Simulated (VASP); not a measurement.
# GeS seen along its three axes

GeS, orthorhombic, space group Pnma (No. 62), with a = 10.320 Å, b = 3.663 Å and c = 4.145 Å. Cell and atoms were relaxed with PBEsol in VASP.

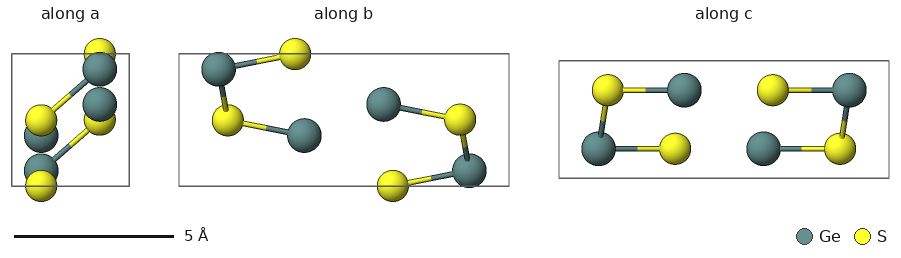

All three outlines are rectangles: b and c (3.66 by 4.15 Å) down a, a and c (10.32 by 4.15 Å) down b and a and b (10.32 by 3.66 Å) down c.

Measured cost: 2.1 min on 8 MPI ranks of Intel Xeon 6975P-C (Granite Rapids), shared host (VASP, cell relaxation, PBEsol, GeS, 8 atoms, k-mesh 2×6×6, cutoff 450 eV).
